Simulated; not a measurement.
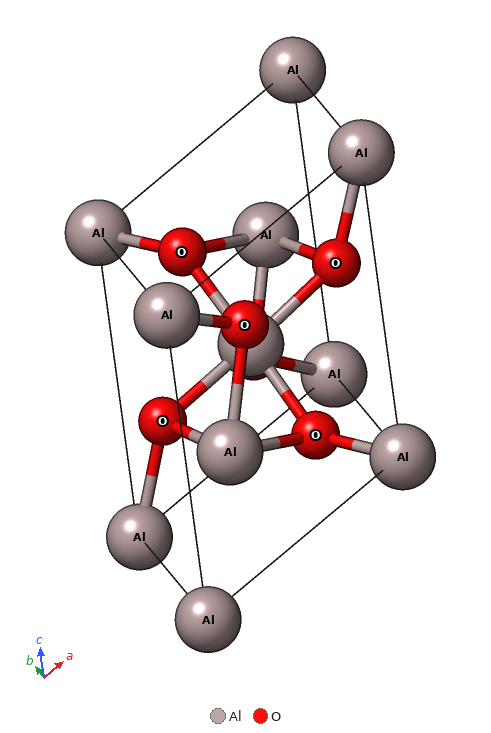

Structure drawing (ball-and-stick), viewed slightly off an axis. One simulation cell is framed, with atoms on its boundary repeated.

Full input:
```yaml
crystal:
  lattice:
    - [2.388724956, 1.3523515854, 4.5275953876]
    - [-2.2487298264, 1.3632874849, 4.4488203942]
    - [0.0794683316, -2.7075201834, 4.4856841006]
  atoms:
    - { symbol: Al, position: [0.0062993484, 0.0075629053, -0.0120625217] }
    - { symbol: Al, position: [0.507594412, 0.5022269337, 0.4918049684] }
    - { symbol: Al, position: [0.697352706, 0.7020812699, 0.6935931144] }
    - { symbol: Al, position: [0.2968485112, 0.3270785749, 0.2963355873] }
    - { symbol: O, position: [0.3831442067, 0.0971449529, 0.731409743] }
    - { symbol: O, position: [0.8912988013, 0.2697305981, 0.6153977007] }
    - { symbol: O, position: [0.2754000454, 0.6009969884, 0.8913877634] }
    - { symbol: O, position: [0.7228876719, 0.4034983215, 0.1033134167] }
    - { symbol: O, position: [0.1079231954, 0.7125815027, 0.3942769041] }
    - { symbol: O, position: [0.6112511018, 0.8770979526, 0.2945433236] }
basis:
  ecutwfc: 420
kpoints:
  mp_grid: { grid: [6, 6, 6] }
hamiltonian:
  xc: lda
scf:
  occupations: { method: gaussian, width: 0.05 }
output:
  forces: true
  stress: true
  eigenvalues: true
```
Run as:
```sh
dft run input.yaml --threads 2 --pin off --max-ram 5120MiB --backend cpu --events-out ev --progress --plain --runs-dir out
```

Level of theory and settings: DFT LDA, scalar-relativistic, plane waves, PAW, wavefunction cutoff 420 eV, k-grid 6×6×6, Gaussian smearing of 0.05 eV, no spin polarisation.

Question: Classify it as metallic or gapped, with the value.

Answer: An insulator at this level, with a gap of 6.25 eV on the k-mesh (the true edges may lie between mesh points, so the gap can be somewhat smaller).

Question: What is the pressure at this volume?

Answer: The computed pressure is 12.4 GPa (compressed: it would expand). The stress isn't hydrostatic: its largest component is 19.8 GPa.

Its origin is a structure listed in the Materials Project. The cell was then strained or its atoms displaced on purpose. The program was used for an electronic-structure calculation on it.

At this level of theory the run's own cell isn't at rest (compressed, at 12 GPa and forces up to 2.7 eV/Å), so its distances can differ from those at equilibrium, the more so the softer the solid.

Cost: the LDA single point behind this (10 atoms in its input) took 12 s on 2 threads of AMD EPYC 7R43 (Zen 3), with a peak memory of 0.5 GiB. The host was shared, so the time is rough. The program was a development build.
